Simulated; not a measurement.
# From PBE to G0W0: PtSe2 (layers cut from the bulk crystal), part 2 of 3

Wanted: the gap of PtSe2 (layers cut from the bulk crystal) with a many-body correction, and the time that it takes.

PBE, then G0W0 on it, plane waves, PAW. Known limits of the many-body steps: finite bands, screening cutoff and k mesh; no spin-orbit coupling in G0W0; no spin polarisation; screening cutoff under 40 eV in some runs.

So far. Step 2 (Relaxation): The program's warnings for this run: band table not solved further.

**3. The PBE band structure**

Levels along a band path and on the mesh show where this functional puts the band edges.

This step: DFT, PBE, plane waves, PAW.

The cell differs from the one that the last finished run ended in (c 42.400 → 38.200 Å).

Contents of input.yaml:

```yaml
crystal:
  lattice:
    - [3.7370364377, 0.0, 0.0]
    - [-1.8685182188, 3.2363684899, 0.0]
    - [0.0, 0.0, 38.2]
  atoms:
    - { symbol: Se, position: [0.6666666667, 0.3333333333, 0.4017085392] }
    - { symbol: Pt, position: [0.0, 0.0, 0.4363005368] }
    - { symbol: Se, position: [0.3333333333, 0.6666666667, 0.4699591123] }
    - { symbol: Se, position: [0.6666666667, 0.3333333333, 0.5300408877] }
    - { symbol: Pt, position: [0.0, 0.0, 0.5636994632] }
    - { symbol: Se, position: [0.3333333333, 0.6666666667, 0.5982914608] }
  periodic: [true, true, false]
kpoints:
  mp_grid: { grid: [6, 6, 1] }
  band_path:
    path:
      - [0, 0, 0]
      - [0.5, 0, 0]
      - [0.3333333333333, 0.3333333333333, 0]
      - [0, 0, 0]
    npoints: 10
hamiltonian:
  xc: pbe
scf:
  occupations: { method: fermi_dirac, width: 0.02 }
  n_extra_bands: 6
output:
  eigenvalues: true
  forces: true
  stress: true
  write_density: true
  write_potential: true
  elf: true
  volumetric_format: npy
```

Run with:

```bash
$ dft run input.yaml --threads 3 --pin off --max-ram 92160MiB --backend cuda --events-out ev --progress --plain --runs-dir out --devices 1 --max-vram 13GiB
```

Numbers of over 12 decimals in the logs are rounded to 6 here.

Output:

```text
[...]
GPUs: using 1 of 1 available (devices: 1).
[...]
GPU FFT provider: cuFFT
GPU libraries: cuBLAS 13.8.2, cuFFT 12.4.0, cuSOLVER 12.3.4
Crystal: 6 atoms, lattice volume = 462.007 Å³
Basis set: ecut = 420 eV, 9067 PW (Γ), exchange–correlation on 50×50×512 points (8 copies of the dense FFT grid, shifted against one another)
Bands: 56, of which v1, the nominal top of the filled ones, is band 50 counted from 1 (49 counted from 0)
Symmetry: 12 space group operations
[...]
k-points: 7 of 36
[...]
GPU buffer pool allocated for 160000 grid points (all kernels)
[...]
SCF iter   1: F=—  HF=-46924.645508 eV  |F-HF|=—  |Δ(HF+E_count)|=         —  Δρ=1.95e-3  dr2=4.52e-2  ethr=1.77e-3  ⟨swp⟩=13.3  Hψ=2123  notcnv=0
[...]
SCF iter   8: F=-46924.628353 eV  HF=-46924.628353 eV  |F-HF|=5.18e-8  |Δ(HF+E_count)|=   5.17e-7  Δρ=1.62e-6  dr2=1.50e-8  ethr=1.00e-10  ⟨swp⟩=23.6  Hψ=4177  notcnv=0
SCF 1 converged in 8 iterations: F = -46924.628353 eV  dr2 = 1.50e-8
[...]
NSCF: frozen V_eff on 31 k-points
WARN: The input density's exchange-correlation potential varies sharply where the density is thin. Do not read a vacuum level from v_tot or v_xc, or from such a field of the output density. On a cell that repeats whose density bears no net charge and no dipole along the vacuum's axis use v_es (v_loc + v_h of the components); under efield.dipole_correction with no amplitude use v_es + v_field, which holds any external [...]
SCF converged after 8 iterations
Free energy (F): -46924.628353 eV
[...]
Internal energy: -46924.628353 eV  (E = F + TS)
E sigma→0 (E₀):  -46924.628353 eV
Fermi energy:    -4.721306 eV
[...]
--- Forces (eV/Å), atoms counted from 1 ---
  atom   1  Se    -0.00000000    -0.00000000    -0.11577372
  atom   2  Pt     0.00000000     0.00000000    -0.11598864
  atom   3  Se    -0.00000000     0.00000000    -0.05916964
  atom   4  Se     0.00000000    -0.00000000     0.05916964
  atom   5  Pt    -0.00000000    -0.00000000     0.11598864
  atom   6  Se     0.00000000     0.00000000     0.11577372
  max |Σ_I F_I| component: 2.78e-17 eV/Å
--- 2D stress c σ (N/m, compression-positive) ---
        3.155765       0.000000       0.000000
        0.000000       3.155765       0.000000
        0.000000       0.000000       0.000000
  P = ½ c Tr σ = 3.1558 N/m
--- Band table (eV; the first three rows and the last of 7) ---
  k-point 0: bands = [... 46 lower, -6.0827, -5.7203, -5.7203, -5.0371, -3.1675, -3.1675, -2.5837, -2.5837, ... 2 higher]
  k-point 1: bands = [... 46 lower, -6.1567, -5.8895, -5.7554, -5.1713, -3.9637, -3.5909, -3.5217, -2.8119, ... 2 higher]
  k-point 2: bands = [... 46 lower, -6.8949, -6.7347, -6.4780, -5.7712, -4.3157, -3.6163, -3.3338, -2.7938, ... 2 higher]
  k-point 6: bands = [... 46 lower, -7.0060, -7.0060, -6.5428, -6.5428, -4.3764, -4.3764, -3.1601, -3.1601, ... 2 higher]
```

Wall time 6.5 s (1 × NVIDIA H100 80GB HBM3 (shared by 6 runs) with 3 threads of AMD EPYC 7R13 (Zen 3), shared host); peak memory 1.1 GiB.

In the SCF lines HF is the Harris–Foulkes energy and dr2 the Hartree energy of the density residual, in eV; the loop may stop once dr2 is under the threshold and the program's other checks hold. Hψ counts applications of the Hamiltonian.

Numbers from this step:

- filled bands: 50
- gap: 0.2183 eV
- valence top at: k = (0.100, 0.000, 0.000)
- conduction bottom at: k = (0.250, 0.000, 0.000)
- least direct gap: 0.7882 eV
- cell height: 38.2 Å
- thickness between outer atoms: 7.509 Å
- ionisation potential (top face): 4.778 eV
- electron affinity (top face): 4.559 eV

Over mesh and path the gap is 0.218 eV, from k = (0.100, 0.000, 0.000) to k = (0.250, 0.000, 0.000). The least direct gap found is 0.788 eV, at k = (0.100, 0.100, 0.000). The program's warnings for this run: xc potential rough in thin density.

The electronic bands at the labelled points (eV, zero at the top of the highest nominally filled band):

| point | band 47 | band 48 | band 49 | band 50 | band 51 | band 52 | band 53 | band 54 |
| --- | --- | --- | --- | --- | --- | --- | --- | --- |
| Γ | -1.30 | -0.94 | -0.94 | -0.26 | 1.61 | 1.61 | 2.19 | 2.19 |
| M | -2.92 | -2.77 | -2.64 | -1.68 | 1.05 | 1.24 | 1.65 | 2.13 |
| K | -2.23 | -2.23 | -1.77 | -1.77 | 0.40 | 0.40 | 1.62 | 1.62 |
| Γ | -1.30 | -0.94 | -0.94 | -0.26 | 1.61 | 1.61 | 2.19 | 2.19 |

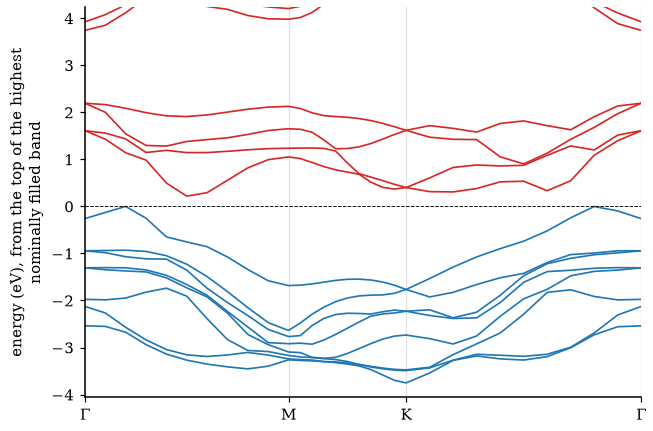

Electronic bands along the path; lines of filled and empty bands in two colours.

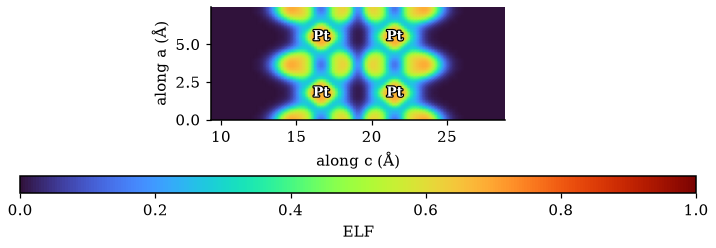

ELF in the ca plane at fractional y = 0.000, with atoms of Pt within 0.2 Å of it. It is the smooth field of the valence electrons, not physical close to the nuclei. The map starts off the cell's origin, so that atoms lie inside it. The far vacuum is left out of the map.

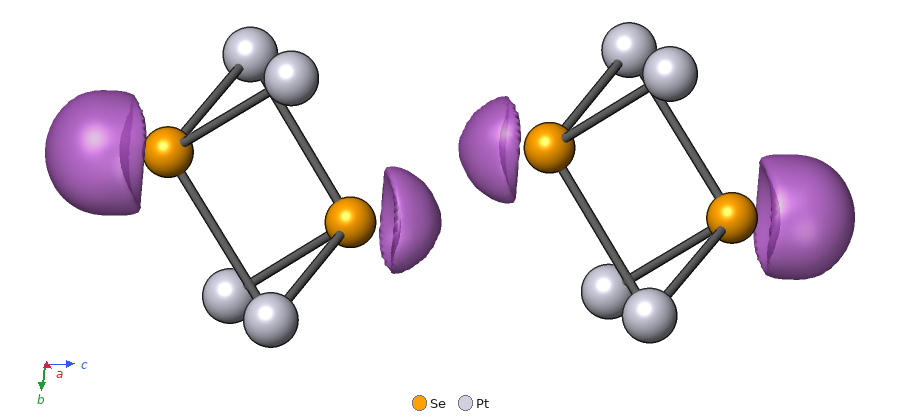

Surface of ELF = 0.81.

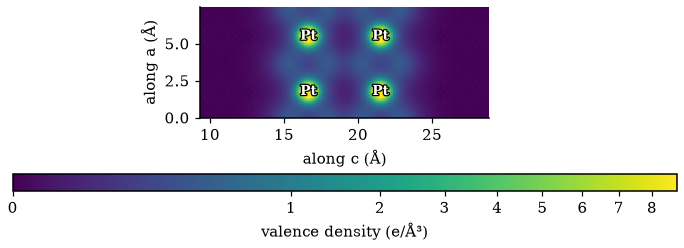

Valence density in the ca plane at fractional y = 0.000, with atoms of Pt within 0.2 Å of it. It is the smooth field of the valence electrons, not physical close to the nuclei. The map starts off the cell's origin, so that atoms lie inside it. The colour scale is stretched toward low values. The far vacuum is left out of the map.

**4. One-shot GW**

G0W0 replaces the xc potential by a self-energy built once from the orbitals of the start. Levels are corrected in the window of bands that the input names, at points of the mesh.

This step: G0W0 on PBE, plane waves, PAW.

input.yaml, the sections that differ from step 3:

```yaml
kpoints:
  mp_grid: { grid: [6, 6, 1] }
scf:
  occupations: { method: fixed }
  convergence: { dr2_threshold: 1.0e-10 }
gw:
  n_empty_bands: 614
  ecut_chi: 70.0
  qp_bands: [v2, c2]
  qp_kpoints: band_edges
  screening: { model: contour_deformation }
# crystal, hamiltonian: as in step 3
# output: removed
```

Output:

```text
GPUs: using 1 of 1 available (devices: 1).
[...]
GPU FFT provider: cuFFT
GPU libraries: cuBLAS 13.8.2, cuFFT 12.4.0, cuSOLVER 12.3.4
Crystal: 6 atoms, lattice volume = 462.007 Å³
Basis set: ecut = 420 eV, 9067 PW (Γ)
Bands: 60, of which v1, the nominal top of the filled ones, is band 50 counted from 1 (49 counted from 0)
Symmetry: 12 space group operations
[...]
k-points: 7 of 36
[...]
GPU buffer pool allocated for 160000 grid points (all kernels)
[...]
SCF iter   1: F=—  HF=-46924.643482 eV  |F-HF|=—  |Δ(HF+E_count)|=         —  Δρ=1.94e-3  dr2=4.42e-2  ethr=1.77e-3  ⟨swp⟩=7.0  Hψ=1646  notcnv=0  defer=53
[...]
SCF iter  11: F=-46924.628356 eV  HF=-46924.628356 eV  |F-HF|=5.82e-11  |Δ(HF+E_count)|=  1.02e-10  Δρ=6.45e-8  dr2=6.87e-11  ethr=1.00e-12  ⟨swp⟩=3.0  Hψ=942  notcnv=0
SCF 1 converged in 11 iterations: F = -46924.628356 eV  dr2 = 6.87e-11
[...]
the band table was solved once the SCF had ended and its energy, with any forces and stress, was formed, with the checks that follow a solve (2087 applications of the Hamiltonian). They found nothing against the state; the energy, forces and stress were not computed again (output.eigenvalues in the input reference)
[...]
WARN: eigensolver did not converge (k=0): 2 band(s) unlocked after 6 eigensolves, warm-restarted (20 sweeps on the last) at ethr=1.63e-11 eV (storage-precision floor; scheduled 1.00e-12 eV) (lowest unlocked band 667, counted from 0; max residual 1.13e-4 eV among the unlocked bands, 1.13e-4 eV over every band; other slots of this pass that fall short are told together in one closing line; warning suppressed until the next SCF loop or pass starts)
G₀W₀ screening: q 1/7
[... further progress lines ...]
SCF converged after 11 iterations
Free energy (F): -46924.628356 eV
[...]
Internal energy: -46924.628356 eV  (E = F + TS)
E sigma→0 (E₀):  -46924.628356 eV
Fermi energy:    -5.037020 eV
[...]
--- Band table (eV; the first three rows and the last of 7) ---
  k-point 0: bands = [... 46 lower, -6.0826, -5.7202, -5.7202, -5.0370, -3.1674, -3.1674, -2.5836, -2.5836, ... 6 higher]
  k-point 1: bands = [... 46 lower, -6.1566, -5.8894, -5.7553, -5.1712, -3.9636, -3.5908, -3.5216, -2.8118, ... 6 higher]
  k-point 2: bands = [... 46 lower, -6.8948, -6.7346, -6.4779, -5.7712, -4.3156, -3.6163, -3.3337, -2.7937, ... 6 higher]
  k-point 6: bands = [... 46 lower, -7.0059, -7.0059, -6.5427, -6.5427, -4.3763, -4.3763, -3.1600, -3.1600, ... 6 higher]
  ° read free of the cell's end (the report's vacuum.weakly_bound_levels)
--- G₀W₀: contour deformation, 8 samples at zero and on the imaginary axis and 1 off it, 36 q-points, 614 empty bands' worth ---
  eigenvalues of the whole cell's RPA ε∞ on this k-mesh (on a slab, of 1 + 4πα/V) = 1.2463, 6.2763, 6.2763; static W/v taken at q = 0 is 0.337954
  band pass: the eigensolver left bands unlocked in 1 slot; of largest residual, k=0: 1 band unlocked, the lowest band 668 (counted from 1), max residual 1.13e-4 eV over all its bands; `*` marks the rows of those k-points, and any row can be off: every row's sums read bands of every k-point
  bands read: the sum over 664 bands ends inside a degenerate multiplet in 1 slot, whose members it reads at an even weight; the widest, k=6: bands 664 to 665 (counted from 1) at 1/2 each
  gw.qp_kpoints: band_edges: 6 of 7 stored k-points solved, in 1 pass; an edge of the gap read off the rows below is read off those points alone
    valence top: of the k-points left out ik 3 came nearest to being solved in a further pass, in band 50 (counted from 1, as in the quasiparticle table): it holds the edge there only if its correction is more favourable than any solved in that band by at least 1.380 eV; those differ by 0.106 eV
    conduction bottom: of the k-points left out ik 3 came nearest to being solved in a further pass, in band 51 (counted from 1, as in the quasiparticle table): it holds the edge there only if its correction is more favourable than any solved in that band by at least 0.596 eV; those differ by 0.056 eV
    ik  band        ε_KS         Σx   Σc(E_QP)       V_xc       Z   E_QP_lin       E_QP  E_QP is
     0    49     -5.7202   -17.6510     1.3503   -16.1197  0.7191    -5.9023    -5.9013  root *
     0    50     -5.0370   -16.3262     0.5417   -15.6704  0.7265    -5.1514    -5.1511  root *
     0    51     -3.1674   -17.1203    -2.6026   -20.1629  0.7040    -2.7191    -2.7273  root *
     0    52     -3.1674   -17.1203    -2.6026   -20.1629  0.7040    -2.7191    -2.7273  root *
     1    49     -5.7553   -19.2783     1.7070   -17.3950  0.7186    -5.9326    -5.9315  root
     1    50     -5.1712   -19.2051     1.0274   -18.1063  0.7239    -5.2426    -5.2425  root
     1    51     -3.9636   -16.8938    -2.3651   -19.6439  0.7226    -3.5727    -3.5787  root
     1    52     -3.5908   -15.7587    -2.6079   -18.7468  0.7199    -3.2043    -3.2106  root
     2    49     -6.4779   -21.0728     2.3974   -18.4767  0.7056    -6.6784    -6.6766  root
     2    50     -5.7712   -18.9030     1.5984   -17.1280  0.7147    -5.9489    -5.9477  root
     2    51     -4.3156   -17.3609    -2.4577   -20.2455  0.7198    -3.8819    -3.8888  root
     2    52     -3.6163   -16.5446    -2.7402   -19.7180  0.7077    -3.1752    -3.1832  root
     4    49     -6.2014   -21.3421     2.4500   -18.6946  0.7007    -6.4009    -6.3989  root
     4    50     -5.5160   -19.7020     1.5676   -17.9985  0.7187    -5.6525    -5.6519  root
     4    51     -4.2419   -16.8213    -2.5804   -19.8369  0.7205    -3.7992    -3.8067  root
     4    52     -3.9037   -15.7727    -2.6542   -18.8132  0.7185    -3.5118    -3.5175  root
     5    49     -6.6692   -23.9932     3.2026   -20.6035  0.6892    -6.8580    -6.8563  root
     5    50     -6.0510   -21.4798     2.2745   -19.0363  0.7097    -6.2211    -6.2200  root
     5    51     -4.2402   -17.1532    -2.6206   -20.2081  0.7183    -3.7984    -3.8060  root
     5    52     -3.7717   -16.7105    -2.9053   -20.0618  0.7080    -3.3176    -3.3258  root
     6    49     -6.5427   -24.1222     3.1684   -20.7764  0.6938    -6.7218    -6.7201  root
     6    50     -6.5427   -24.1222     3.1684   -20.7764  0.6938    -6.7218    -6.7201  root
     6    51     -4.3763   -17.0373    -2.6753   -20.1531  0.7194    -3.9285    -3.9359  root
     6    52     -4.3763   -17.0373    -2.6753   -20.1531  0.7194    -3.9285    -3.9359  root
```

Run time: 54 s. Hardware: 1 × NVIDIA H100 80GB HBM3 (shared by 6 runs) with 3 threads; peak memory 2.5 GiB; 93 s of CPU time.

This step gave:

- bands summed: 664
- plane waves in the screening matrix: 671
- q-points in the mesh: 36
- G0W0 gap over the corrected points: 1.215 eV
- k of the valence top: 0, 0, 0
- k of the conduction bottom: 0.3333, 0.3333, 0
- starting gap on the mesh: 0.6607 eV
- Z at the valence top: 0.7265
- Z at the conduction bottom: 0.7194
- least direct G0W0 gap over the corrected points: 1.664 eV

Over 6 of 7 irreducible mesh points the G0W0 gap is 1.215 eV, from k = Γ to k = (0.333, 0.333, 0.000). The PBE gap of this run on the mesh is 0.661 eV. The two states that bound the G0W0 gap lie that far apart at the start, so the correction of the gap is 1.215 − 0.661 = +0.554 eV. The start of this run differs from the step before in occupations. The program's warnings for this run: eigensolver not converged.

Labels follow the order of the start: v1 is the top filled band, c1 the lowest empty one; levels that stay degenerate share a row, the window can cut a multiplet, doubted levels are not marked in this list, bands outside the window were not corrected, and the list may be a part of the corrected levels. The levels before and after the correction (eV, zero at the valence-band top of each column):

|  | conduction bottom | valence top |
| --- | --- | --- |
| Kohn-Sham | 0.66 | 0.00 |
| G0W0 | 1.22 | 0.00 |

|  | level | occupation | energy (eV) |
| --- | --- | --- | --- |
| Kohn-Sham | Γ v2 | 2 | -0.683 |
| Kohn-Sham | Γ v1 | 2 | 0.000 |
| Kohn-Sham | Γ c1-c2 | 0 | 1.870 |
| Kohn-Sham | (0.333 0.333 0) v2-v1 | 2 | -1.506 |
| Kohn-Sham | (0.333 0.333 0) c1-c2 | 0 | 0.661 |
| G0W0 | Γ v2 | 2 | -0.750 |
| G0W0 | Γ v1 | 2 | 0.000 |
| G0W0 | Γ c1-c2 | 0 | 2.424 |
| G0W0 | (0.333 0.333 0) v2-v1 | 2 | -1.569 |
| G0W0 | (0.333 0.333 0) c1-c2 | 0 | 1.215 |

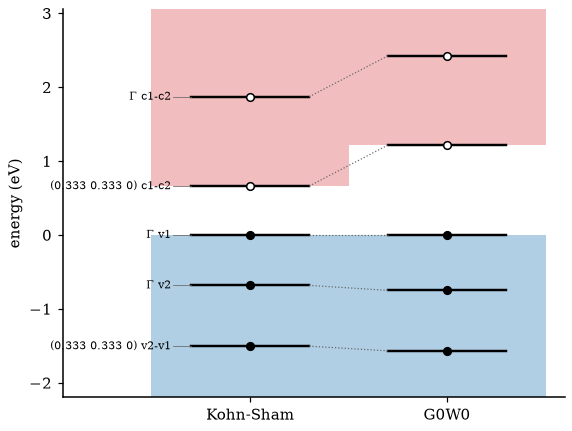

Levels before and after the correction. Shaded: valence and conduction bands. Filled marks are occupied levels, open marks empty ones.

The parts of the quasiparticle energy for the two states that bound the G0W0 gap, in eV on the run's own scale (QP = start + Σx + Σc − Vxc, with Σc at the quasiparticle energy):

| edge | k | band | start | Σx | Σc | Vxc | Z | QP |
| --- | --- | --- | --- | --- | --- | --- | --- | --- |
| valence top | Γ | 50 | −5.037 | −16.326 | 0.542 | −15.670 | 0.727 | −5.151 |
| conduction bottom | (0.333, 0.333, 0.000) | 51 | −4.376 | −17.037 | −2.675 | −20.153 | 0.719 | −3.936 |

[end of part 2 of 3]

[Paths, hosts, dates, memory and timing lines, banners, echoed tables and standing remarks are left out of the program output.]

[Logs are printed without paths, hosts, clocks, repeated set-up lines and the standing remarks that a program may print on its own settings, such as how far it seeks lower states.]

[Runs of the session that timed out or met a known fault of the program may be left out.]

[Cells called generated may have been cut or substituted from an entry of the Crystallography Open Database or the Materials Project.]

[Hosts, paths, dates, database ids (printed as entryN), source tags and the programs' standing remarks are cut or masked in the printed files.]
